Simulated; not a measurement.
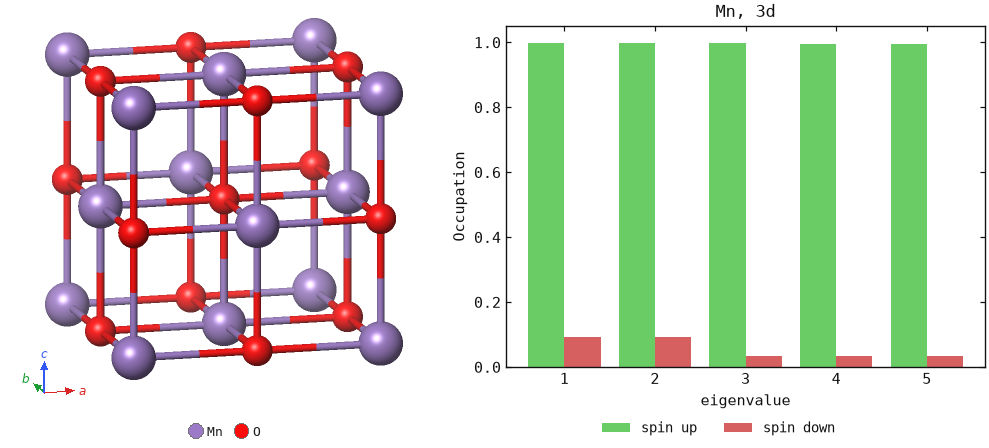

Eigenvalues of the local occupation matrix of the d shell (Löwdin-orthogonalised atomic projectors). The structure is drawn too.

The material is MnO, space group Fm-3m, 2 atoms in the cell, MnO type.

Method: DFT r2SCAN + D3(BJ) with three-body term+U, scalar-relativistic, plane waves, PAW, Ueff = 1.9 eV on Mn d, spin-polarised, 10×10×10 k mesh, 500 eV cutoff, Gaussian smearing of 0.05 eV.

> How many states of the shell are filled, counting eigenvalues over 0.6?

Counting eigenvalues over 0.6 as filled, Mn has 5 filled d states (d⁵), 5 up and 0 down, high spin; the eigenvalues sum to 5.3. The small eigenvalues come from mixing with neighbours' orbitals.

The cell is at 8 GPa in this functional. Open shells can settle in several states, and this one need not be the lowest.

Timing: the run behind this (2 atoms in its input) took 1.5 s of wall time on 4 threads of Intel Xeon 6975P-C (Granite Rapids), with a peak memory of 0.45 GiB. The host was shared, and the program was a development build.
